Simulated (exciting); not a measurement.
# Electron–core-hole interaction in the F K spectrum of RbAlF4, part 2 of 3

How far do the exchange and direct terms reshape the F K edge of RbAlF4?

exciting sodium; X-ray absorption, core-level Bethe-Salpeter equation, exchange and statically screened direct term, Tamm-Dancoff, all-electron LAPW+lo LDA.

So far. Step 3 (A richer basis for the empty states): Against the first ground state the total energy moves by -4 meV an atom and the gap by 0.00 eV.

## (4) Screening, kernels and BSE for F atom 5

The absorber has 2 Al at 1.83 Å (linear, site symmetry mmm).

File input.xml:

```
<input>
  <title>RbAlF4</title>
  <structure speciespath="." autormt="false" epslat="1.0e-5">
    <crystal>
      <basevect>6.9137519983 0.0000000000 0.0000000000</basevect>
      <basevect>0.0000000000 6.9137519983 0.0000000000</basevect>
      <basevect>0.0000000000 0.0000000000 11.9168019123</basevect>
    </crystal>
    <species speciesfile="Rb.xml" rmt="2.042">
      <atom coord="0.5000000000 0.5000000000 0.5000000000"/>
    </species>
    <species speciesfile="Al.xml" rmt="1.856">
      <atom coord="0.0000000000 0.0000000000 0.0000000000"/>
    </species>
    <species speciesfile="F.xml" rmt="1.346">
      <atom coord="0.0000000000 0.0000000000 0.7230000000"/>
      <atom coord="0.0000000000 0.0000000000 0.2770000000"/>
      <atom coord="0.0000000000 0.5000000000 0.0000000000"/>
      <atom coord="0.5000000000 0.0000000000 0.0000000000"/>
    </species>
  </structure>
  <groundstate do="skip" xctype="LDA_PW" ngridk="4 4 3" rgkmax="7" gmaxvr="14" nempty="8" swidth="0.001" maxscl="100" epsengy="1e-5"/>
  <xs xstype="BSE" ngridk="4 4 2" ngridq="4 4 2" vkloff="0.097 0.273 0.493" rgkmax="7" nempty="39" gqmax="3" lmaxapwwf="5" lmaxemat="2" broad="0.01654" tevout="true">
    <energywindow intv="23.599 25.216" points="439"/>
    <screening screentype="full" nempty="62"/>
    <BSE xas="true" xasspecies="3" xasatom="3" xasedge="K" bsetype="singlet" nstlxas="1 35"/>
    <qpointset>
      <qpoint>0 0 0</qpoint>
    </qpointset>
    <plan>
      <doonly task="xsgeneigvec"/>
      <doonly task="writepmatxs"/>
      <doonly task="scrgeneigvec"/>
      <doonly task="scrwritepmat"/>
      <doonly task="screen"/>
      <doonly task="scrcoulint"/>
      <doonly task="exccoulint"/>
    </plan>
  </xs>
</input>
```

File input.xml for the last start (plan only):

```
  <plan>
    <doonly task="bse"/>
  </plan>
```

Run with:

```bash
$ OMP_NUM_THREADS=1 mpirun -n 2 exciting
$ OMP_NUM_THREADS=2 exciting
```

Numbers of over 12 decimals in the logs are rounded to 6 here.

The program printed:

```text
| EXCITING SODIUM started for task xsgeneigvec ( 301)                          =
One-shot GS runs for BSE calculations
One-shot GS runs for k+qmt/2 grids
Info(xsgeneigvec): Generating eigenvectors for Q-point      1
Info(xsgeneigvec): Generation of eigenvectors finished
| EXCITING SODIUM started for task writepmatxs ( 320)                          =
Info(writepmatxs): Momentum matrix elements finished
| EXCITING SODIUM started for task scrgeneigvec ( 401)                         =
One-shot GS runs for BSE calculations
One-shot GS runs for k+qmt/2 grids
Info(xsgeneigvec): Generating eigenvectors for Q-point      1
Using screening GS parameters.
Info(xsgeneigvec): Generation of eigenvectors finished
| EXCITING SODIUM started for task scrwritepmat ( 420)                         =
Info(writepmatxs): Momentum matrix elements finished
Info(scrwritepmat): Momentum matrix elements for screening finished
| EXCITING SODIUM started for task screen ( 430)                               =
Info(screenlauncher): Calculating screening for unshifted q-grid.
Info(screenlauncher): Number of q points:      12
Info(screenlauncher): lowest (partially)  unoccupied state:     24
Info(screenlauncher): highest (partially) occupied state  :     23
Info(screenlauncher): number of occupied states considered:   23
Info(screenlauncher): number of unoccupied states considered:   63
Info(screenlauncher): Starting loop over q-points
Info(screenlauncher): Screening for unshifted q-grid finished
Info(screenlauncher): Screening finished
| EXCITING SODIUM started for task scrcoulint ( 440)                           =
Info(scrcoulintlauncher): Setting up screened Coulomb interaction matrix W.
Info(scrcoulintlauncher): Using momentum transfer vectors from list :   1 to  1
Info(scrcoulintlauncher): Calculating screened Coulomb interaction matrix W
Info(scrcoulintlauncher): Momentum transfer list index: iqmt=  1
Info(scrcoulintlauncher): Momentum transfer: vqmtl=   0.000   0.000   0.000
Info(scrcoulintlauncher): Calculating RR block of W
Info(scrcoulint): Inspecting occupations...
Info(setranges_modxs): Number of non-reduced k-points:       32
Info(setranges_modxs): Number of states considered:       63
Info(setranges_modxs): Number of (partially) occupied states:        2
Info(setranges_modxs): Highest (partially) occupied states:       23
Info(setranges_modxs): Number of (partially) unoccupied states:       40
Info(setranges_modxs): Lowest (partially) unoccupied states:       24
Info(scrcoulint): Selecting transitions...
Info(select_transitions): Inspecting transitions in the  band interval:
  lowest occupied state:   1
  highest occupied state:   2
  lowest unoccupied state:  24
  highest unoccupied state:  58
  Opening gap with a scissor of:      0.000/H      0.000/eV
Info(select_transitions): Number of participating transitions:    2240
Info(scrcoulint): Size of file SCCLI will be about     0.038552 GB
Info(scrcoulint): Using q-grid
Info(scrcoulint): Number of reduced q-points:     12
Info(scrcoulint): Number of non-reduced q-points:     32
Info(scrcoulint): Calculating W(G1,G2,qr) fourier coefficients
Info(scrcoulint): Calculating W matrix elements
Info(scrcoulintlauncher): Screened coulomb interaction finished for iqmt=   1
| EXCITING SODIUM started for task exccoulint ( 441)                           =
Info(exccoulintlauncher): Setting up exchange interaction matrix V.
Info(exccoulintlauncher): Using momentum transfer vectors from list :   1 to  1
Info(exccoulintlauncher):Calculating exchange interaction matrix V
Info(exccoulintlauncher): Momentum transfer list index: iqmt=  1
Info(exccoulintlauncher): Momentum transfer: vqmtl=   0.000   0.000   0.000
Info(exccoulintlauncher): Calculating RR block of V
Info(exccoulint): Inspecting occupations...
Info(setranges_modxs): Number of non-reduced k-points:       32
Info(setranges_modxs): Number of states considered:       63
Info(setranges_modxs): Number of (partially) occupied states:        2
Info(setranges_modxs): Highest (partially) occupied states:       23
Info(setranges_modxs): Number of (partially) unoccupied states:       40
Info(setranges_modxs): Lowest (partially) unoccupied states:       24
Info(exccoulint): Selecting transitions...
Info(select_transitions): Inspecting transitions in the  band interval:
  lowest occupied state:   1
  highest occupied state:   2
  lowest unoccupied state:  24
  highest unoccupied state:  58
  Opening gap with a scissor of:      0.000/H      0.000/eV
Info(select_transitions): Number of participating transitions:    2240
Info(exccoulint): Size of file EXCLI will be about     0.038552 GB
Info(exccoulint): Generating plane wave matrix elements for momentum transfer iqmt=   1
  Timing (in seconds)	   :    1130.983
Info(exccoulint): Generating V matrix elements
Info(exccoulint): Zeroing Coulomb potential at G+qmt index:  1
Info(exccoulintlauncher): Exchange interaction finished for iqmt=   1
| EXCITING SODIUM started for task bse ( 445)                                  =
Info(bselauncher): Init time:    2.180505
Info(bselauncher): Setting up and diagonalizing BSE Hamiltonian.
Info(bselauncher): Using momentum transfer vectors from list :   1 to  1
Info(bselauncher): Distributing qmt-points over   1 processes.
Info(bselauncher): BSE type: singlet
Info(bselauncher): Momentum transfer list index: iqmt=  1
Info(bselauncher): Momentum transfer: vqmtl=   0.000   0.000   0.000
Info(bse): Inspecting occupations...
Info(setranges_modxs): Number of non-reduced k-points:       32
Info(setranges_modxs): Number of states considered:       63
Info(setranges_modxs): Number of (partially) occupied states:        2
Info(setranges_modxs): Highest (partially) occupied states:       23
Info(setranges_modxs): Number of (partially) unoccupied states:       40
Info(setranges_modxs): Lowest (partially) unoccupied states:       24
Info(select_transitions): Inspecting transitions in the  band interval:
  lowest occupied state:   1
  highest occupied state:   2
  lowest unoccupied state:  24
  highest unoccupied state:  58
  Opening gap with a scissor of:      0.000/H      0.000/eV
Info(select_transitions): Number of participating transitions:    2240
Info(bse): Selecting transitions...
Info(bse):bsegap (eV):   654.701090
Info(bse): Assembling BSE matrix
  RR/RA blocks of global BSE-Hamiltonian:
  Size of the Hamiltonian:    2240
  Number of k-points:      32
  Distributing matrix to   1 processes
  Local matrix shape   2240 x  2240
Info(bse): max local RAM needed for BSE matrices ~     0.074768 GB
Info(setup_bse_block): Setting up RR part of hamiltonian
Info(setup_bse_block): Singlet spin state
Info(bse): Diagonalizing RR Hamiltonian (TDA)
Info(bse): Invoking Lapack routine ZHEEVR
      2240 eigen solutions found in the interval:
         i1=       1 i2=    2240
Info(bse): Writing excition energies and oscillator strengths to text file.
Info(makespectrum_dist): Making spectrum using formula for coupling with time reversed AR basis.
Info(makespectrum_dist): Using formalism for vanishing momentum transfer.
Info(writederived): Writing quantities derived from the macroscopic dielectric function.
Info(bselauncher): Spectrum finished for iqmt=  1
Info(bselauncher): All done for BSE type singlet
```

Elapsed: 57 min, on 2 MPI ranks of Intel Xeon at 2.50GHz (Skylake/Cascade Lake), shared host.

Wall time by task: xsgeneigvec 1.8 min, writepmatxs 25 s, scrgeneigvec 1.7 min, scrwritepmat 21 s, screen 14 min, scrcoulint 20 min, exccoulint 19 min, bse 26 s.

The F K spectrum of F atom 5 (energy from the Kohn–Sham onset, core level to the lowest empty state found on the meshes used, 654.16 eV; the ground-state mesh sets it, and the shifted mesh has its lowest transition 0.54 eV above it; Im ε scaled to the maximum of the singlet run; cut below the end of the band set):

```
E (eV)  isotropic  ε ⊥ c  ε ∥ c
  -5.0       0.02   0.02   0.02
  -4.0       0.03   0.03   0.02
  -3.0       0.04   0.05   0.04
  -2.0       0.09   0.09   0.08
  -1.0       0.30   0.29   0.33
   0.0       0.81   0.88   0.69
   1.0       0.85   0.81   0.92
   2.0       0.60   0.75   0.29
   3.0       0.60   0.79   0.21
   4.0       0.55   0.70   0.25
   5.0       0.39   0.45   0.27
   6.0       0.53   0.64   0.32
   7.0       0.50   0.34   0.80
   8.0       0.34   0.27   0.48
   9.0       0.24   0.17   0.37
  10.0       0.14   0.11   0.20
  11.0       0.09   0.08   0.12
  12.0       0.11   0.10   0.14
  13.0       0.08   0.07   0.10
  14.0       0.08   0.07   0.10
  15.0       0.06   0.06   0.05
  16.0       0.08   0.10   0.04
  17.0       0.11   0.13   0.09
  18.0       0.15   0.17   0.11
  19.0       0.15   0.18   0.11
  20.0       0.19   0.23   0.12
```

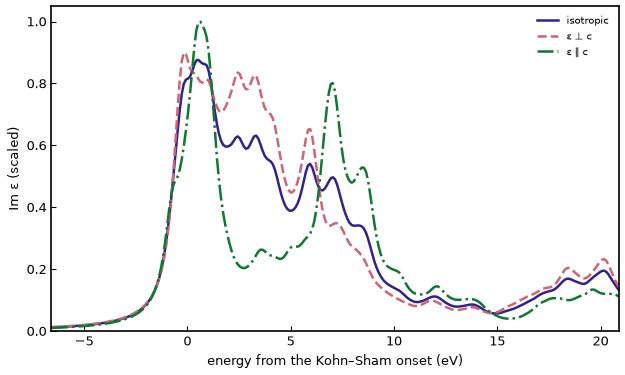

The F K edge of F atom 5.

Maxima (height): 0.5 eV (0.88), 2.4 eV (0.63), 3.3 eV (0.63), 5.9 eV (0.54), 7.0 eV (0.50), 18.5 eV (0.17) and 20.2 eV (0.20).

The Hamiltonian has 2240 rows. The lowest groups of eigenvalues and the brightest ones, on the scale above (the program counts from the shifted mesh's onset, 0.54 eV higher). Core spinors bring spin-forbidden partners, so dark means forbidden by spin or by symmetry, and the shifted mesh splits states that symmetry would keep together:

```
energy (eV)  states within 10 meV  relative strength
     -1.805                     2             1.1e-4
     -0.737                     2               0.36
     -0.492                     2               0.38
     -0.277                     1               dark
     -0.263                     1               1.00
     -0.141                     2               0.22
     -0.079                     2               0.62
      0.371                     2               0.67
      0.465                     1               0.52
      0.987                     2               0.39
      3.368                     2               0.43
```

## (5) Screening, kernels and BSE for F atom 3

The absorber has 1 Al at 1.75 Å (terminal, site symmetry 4mm). The screening of the first site is kept.

input.xml, as its differences from that of step 4:

```diff
@@ -23,5 +23,5 @@
   <xs xstype="BSE" ngridk="4 4 2" ngridq="4 4 2" vkloff="0.097 0.273 0.493" rgkmax="7" nempty="39" gqmax="3" lmaxapwwf="5" lmaxemat="2" broad="0.01654" tevout="true">
-    <energywindow intv="23.599 25.216" points="439"/>
+    <energywindow intv="23.569 25.186" points="439"/>
     <screening screentype="full" nempty="62"/>
-    <BSE xas="true" xasspecies="3" xasatom="3" xasedge="K" bsetype="singlet" nstlxas="1 35"/>
+    <BSE xas="true" xasspecies="3" xasatom="1" xasedge="K" bsetype="singlet" nstlxas="1 35"/>
     <qpointset>
@@ -30,7 +30,3 @@
     <plan>
-      <doonly task="xsgeneigvec"/>
       <doonly task="writepmatxs"/>
-      <doonly task="scrgeneigvec"/>
-      <doonly task="scrwritepmat"/>
-      <doonly task="screen"/>
       <doonly task="scrcoulint"/>
```

File input.xml for the last start (plan only):

```
  <plan>
    <doonly task="bse"/>
  </plan>
```

The program printed:

```text
| EXCITING SODIUM started for task writepmatxs ( 320)                          =
Info(writepmatxs): Momentum matrix elements finished
| EXCITING SODIUM started for task scrcoulint ( 440)                           =
Info(scrcoulintlauncher): Setting up screened Coulomb interaction matrix W.
Info(scrcoulintlauncher): Using momentum transfer vectors from list :   1 to  1
Info(scrcoulintlauncher): Calculating screened Coulomb interaction matrix W
Info(scrcoulintlauncher): Momentum transfer list index: iqmt=  1
[...]
Info(setup_bse_block): Setting up RR part of hamiltonian
Info(setup_bse_block): Singlet spin state
Info(bse): Diagonalizing RR Hamiltonian (TDA)
Info(bse): Invoking Lapack routine ZHEEVR
      2240 eigen solutions found in the interval:
         i1=       1 i2=    2240
Info(bse): Writing excition energies and oscillator strengths to text file.
Info(makespectrum_dist): Making spectrum using formula for coupling with time reversed AR basis.
Info(makespectrum_dist): Using formalism for vanishing momentum transfer.
Info(writederived): Writing quantities derived from the macroscopic dielectric function.
Info(bselauncher): Spectrum finished for iqmt=  1
Info(bselauncher): All done for BSE type singlet
```

It took 38 min on 2 MPI ranks.

The F K spectrum of F atom 3 (energy from the Kohn–Sham onset, core level to the lowest empty state found on the meshes used, 653.35 eV; the ground-state mesh sets it, and the shifted mesh has its lowest transition 0.54 eV above it; Im ε scaled to the maximum of the singlet run; cut below the end of the band set):

```
E (eV)  isotropic  ε ⊥ c  ε ∥ c
  -4.0       0.03   0.03   0.03
  -3.0       0.05   0.05   0.05
  -2.0       0.11   0.11   0.12
  -1.0       0.44   0.47   0.37
   0.0       0.94   0.95   0.90
   1.0       0.67   0.68   0.66
   2.0       0.66   0.48   1.01
   3.0       0.52   0.46   0.64
   4.0       0.31   0.28   0.38
   5.0       0.28   0.25   0.34
   6.0       0.38   0.33   0.48
   7.0       0.34   0.35   0.32
   8.0       0.25   0.28   0.20
   9.0       0.19   0.19   0.20
  10.0       0.18   0.17   0.22
  11.0       0.16   0.13   0.21
  12.0       0.13   0.11   0.15
  13.0       0.13   0.11   0.16
  14.0       0.18   0.20   0.14
  15.0       0.18   0.22   0.11
  16.0       0.11   0.13   0.07
  17.0       0.10   0.10   0.09
  18.0       0.10   0.10   0.10
  19.0       0.16   0.17   0.13
  20.0       0.18   0.22   0.12
```

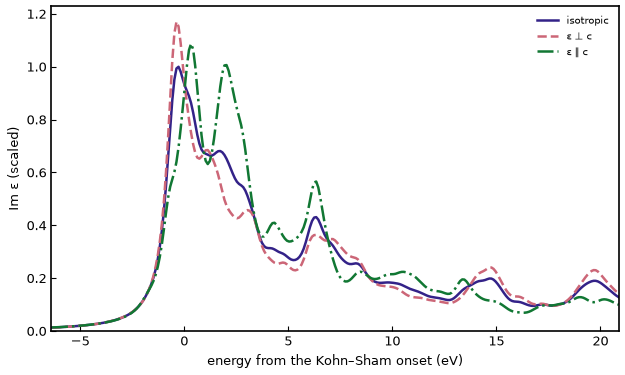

The F K edge of F atom 3.

Maxima (height): -0.3 eV (1.00), 1.7 eV (0.68), 6.3 eV (0.43), 14.7 eV (0.20) and 19.7 eV (0.19).

The Hamiltonian has 2240 rows. The lowest groups of eigenvalues and the brightest ones, on the scale above (the program counts from the shifted mesh's onset, 0.54 eV higher). Core spinors bring spin-forbidden partners, so dark means forbidden by spin or by symmetry, and the shifted mesh splits states that symmetry would keep together:

```
energy (eV)  states within 10 meV  relative strength
     -1.752                     2              0.024
     -0.722                     2               0.25
     -0.558                     1               dark
     -0.546                     1               0.57
     -0.408                     1               dark
     -0.387                     1               1.00
     -0.189                     2               0.40
      0.167                     2               0.30
      0.379                     2               0.42
      1.098                     2               0.29
```

## (6) Independent particles

input.xml, as its differences from that of step 5:

```diff
@@ -25,3 +25,3 @@
     <screening screentype="full" nempty="62"/>
-    <BSE xas="true" xasspecies="3" xasatom="1" xasedge="K" bsetype="singlet" nstlxas="1 35"/>
+    <BSE xas="true" xasspecies="3" xasatom="1" xasedge="K" bsetype="IP" nstlxas="1 35"/>
     <qpointset>
@@ -30,5 +30,3 @@
     <plan>
-      <doonly task="writepmatxs"/>
-      <doonly task="scrcoulint"/>
-      <doonly task="exccoulint"/>
+      <doonly task="bse"/>
     </plan>
```

Run with:

```bash
$ OMP_NUM_THREADS=2 exciting
```

The program printed:

```text
| EXCITING SODIUM started for task bse ( 445)                                  =
Info(bselauncher): Init time:    2.178526
Info(bselauncher): Setting up and diagonalizing BSE Hamiltonian.
Info(bselauncher): Using momentum transfer vectors from list :   1 to  1
Info(bselauncher): Distributing qmt-points over   1 processes.
Info(bselauncher): BSE type: IP
Info(bselauncher): Momentum transfer list index: iqmt=  1
Info(bselauncher): Momentum transfer: vqmtl=   0.000   0.000   0.000
Info(bse): Inspecting occupations...
Info(setranges_modxs): Number of non-reduced k-points:       32
[...]
highest unoccupied state:  58
  Opening gap with a scissor of:      0.000/H      0.000/eV
Info(select_transitions): Number of participating transitions:    2240
Info(bse): Selecting transitions...
Info(bse):bsegap (eV):   653.886653
Info(bse): IP requested, nothing much to do
Info(bse): Writing excition energies and oscillator strengths to text file.
Info(makespectrum_dist): Making spectrum using formula for coupling with time reversed AR basis.
Info(makespectrum_dist): Using formalism for vanishing momentum transfer.
Info(writederived): Writing quantities derived from the macroscopic dielectric function.
Info(bselauncher): Spectrum finished for iqmt=  1
Info(bselauncher): All done for BSE type IP
```

The job ended after 4.5 s (2 threads).

Maxima (height): 5.3 eV (0.49), 6.3 eV (0.49), 10.6 eV (0.58) and 16.6 eV (0.28). The spectrum differs from the singlet run by 87 % r.m.s. Moving the earlier curve by +4.9 eV leaves 49 %. The highest maximum lies at 10.6 eV (0.58), against -0.3 eV (1.00).

## (7) Exchange alone

input.xml, as its differences from that of step 6:

```diff
@@ -25,3 +25,3 @@
     <screening screentype="full" nempty="62"/>
-    <BSE xas="true" xasspecies="3" xasatom="1" xasedge="K" bsetype="IP" nstlxas="1 35"/>
+    <BSE xas="true" xasspecies="3" xasatom="1" xasedge="K" bsetype="RPA" nstlxas="1 35"/>
     <qpointset>
```

Run with:

```bash
$ OMP_NUM_THREADS=2 exciting
```

The program printed:

```text
| EXCITING SODIUM started for task bse ( 445)                                  =
Info(bselauncher): Init time:    2.411870
Info(bselauncher): Setting up and diagonalizing BSE Hamiltonian.
Info(bselauncher): Using momentum transfer vectors from list :   1 to  1
Info(bselauncher): Distributing qmt-points over   1 processes.
Info(bselauncher): BSE type: RPA
Info(bselauncher): Momentum transfer list index: iqmt=  1
Info(bselauncher): Momentum transfer: vqmtl=   0.000   0.000   0.000
Info(bse): Inspecting occupations...
Info(setranges_modxs): Number of non-reduced k-points:       32
[...]
Info(setup_bse_block): Setting up RR part of hamiltonian
Info(setup_bse_block): Using RPA approximation
Info(bse): Diagonalizing RR Hamiltonian (TDA)
Info(bse): Invoking Lapack routine ZHEEVR
      2240 eigen solutions found in the interval:
         i1=       1 i2=    2240
Info(bse): Writing excition energies and oscillator strengths to text file.
Info(makespectrum_dist): Making spectrum using formula for coupling with time reversed AR basis.
Info(makespectrum_dist): Using formalism for vanishing momentum transfer.
Info(writederived): Writing quantities derived from the macroscopic dielectric function.
Info(bselauncher): Spectrum finished for iqmt=  1
Info(bselauncher): All done for BSE type RPA
```

It took 40 s on 2 threads.

Maxima (height): 5.4 eV (0.48), 6.3 eV (0.49), 10.6 eV (0.58) and 16.6 eV (0.28). The spectrum differs from the independent-particle run by 2 % r.m.s.

(Continued in part 3 of 3.)

[Banner, clock and machine lines of the logs are left out without a mark of their own.]

[Logs are printed without paths, hosts, clocks, repeated set-up lines and the standing remarks that a program may print on its own settings, such as how far it seeks lower states.]

[Hosts, paths, dates, database ids (printed as entryN), source tags and the programs' standing remarks are cut or masked in the printed files.]
